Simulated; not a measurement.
## Single-point calculation, with input and output: AlSi₂H₆ClO (charge −3)

- system: AlSi₂H₆ClO, charge −3, multiplicity 2
- method: UKS r2SCAN0/cc-pVTZ

Some settings of this run were made unusual or wrong on purpose. The geometry comes from this level: PBE0-D4/def2-TZVP.

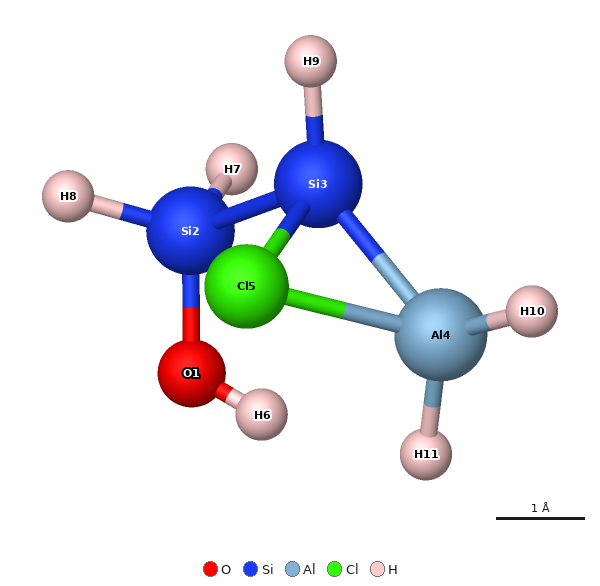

**Figure 1.** The structure (ball-and-stick view, seen at a tilt; atoms are numbered from 1 in the order of the input). Sticks mark near contacts.

The input:
```yaml
crystal:
  periodic: [false, false, false]
  atoms:
    - {symbol: O, position_ang: [-1.816065, 1.239824, -0.199533]}
    - {symbol: Si, position_ang: [-1.157374, 0.306583, -1.386704]}
    - {symbol: Si, position_ang: [0.727512, -0.763124, -0.493413]}
    - {symbol: Al, position_ang: [1.112488, -0.611382, 1.871109]}
    - {symbol: Cl, position_ang: [1.969648, 0.949567, 0.202976]}
    - {symbol: H, position_ang: [-1.707667, 0.956646, 0.710902]}
    - {symbol: H, position_ang: [-2.096831, -0.751509, -1.859176]}
    - {symbol: H, position_ang: [-0.844936, 1.206978, -2.523710]}
    - {symbol: H, position_ang: [1.593351, -1.439568, -1.498266]}
    - {symbol: H, position_ang: [2.332021, -1.324788, 2.574143]}
    - {symbol: H, position_ang: [-0.046845, 0.173675, 2.622373]}
basis:
  gaussian: {orbitals: cc-pVTZ, fitting: {mean_field: cc-pVTZ-jkfit}}
total_charge: -3
magnetization: {spin_polarized: true, initial_magnetization: 1}
hamiltonian: {xc: {name: r2SCAN0}}
```

Run on 4 threads of AMD EPYC, 23 GiB of memory available, shared host.

Launched with:
```bash
dft run in.yaml --threads 4 --pin off --events-out ev --progress --plain --max-ram 10444MiB
```

What the program printed:
```
Functional definition: r2SCAN0
  name "r2SCAN0"
  cite "Bursch, Neugebauer, Ehlert & Grimme, J. Chem. Phys. 156, 134105 (2022) doi:10.1063/5.0086040"
  cite "Furness, Kaplan, Ning, Perdew & Sun, J. Phys. Chem. Lett. 11, 8208 (2020) doi:10.1021/acs.jpclett.0c02405"
  cite "Furness, Kaplan, Ning, Perdew & Sun, J. Phys. Chem. Lett. 11, 9248 (2020) doi:10.1021/acs.jpclett.0c03077"
  parent r2scan
  parameter a = 0.25
  parameter k0 = 0.174
  parameter k1 = 0.065
  parameter a1 = 4.9479
  exchange = (1 - a)*r2scan_x(k0 = k0, k1 = k1, a1 = a1) + a*exact_x
  correlation = r2scan_c
743 factors; integrals over basis functions are off by at most 7.4e-1 eV
mean field evaluation 1: about -36982.3394 eV, gradient 5.0e1 eV
mean field evaluation 2: about -36886.4146 eV, gradient 1.1e2 eV
mean field evaluation 4: about -36997.9655 eV, gradient 2.6e1 eV
mean field evaluation 8: about -37005.3622 eV, gradient 7.7e-1 eV
mean field evaluation 16: about -37005.6193 eV, gradient 2.6e-1 eV
mean field evaluation 32: about -37000.4111 eV, gradient 2.2e1 eV
mean field evaluation 64: about -37005.6858 eV, gradient 8.6e-5 eV
mean field evaluation 96: about -37005.1850 eV, gradient 3.2e0 eV
mean field evaluation 128: about -37005.5815 eV, gradient 7.9e-1 eV
mean field -37005.69308729 eV, -1359.9341375981 hartree, gradient 3.4e-6 eV, S^2 1.596142; 21 other end points of the search recorded, 0 dependent functions left out
reference -37005.69310219 eV, -1359.9341381459 hartree; 38, 37 occupied and 212, 213 virtual orbitals, 743 factors
Total energy: -37005.69310219 eV, -1359.9341381459 hartree
```

What the run reported:

| quantity | value |
| --- | --- |
| outcome | converged |
| total energy | −37005.6931 eV |
| ⟨S²⟩ | 1.596 |
| SCF solution under orbital rotations | stable |
| wall time | 80 s (CPU time 5.1 min) |
| peak memory | 1.1 GiB |

The input was spoiled on purpose: charge. The run converged all the same; its numbers are those of the faulty input and shouldn't be used. ⟨S²⟩ is 1.60 against 0.75 for a pure state: the solution is spin-contaminated.
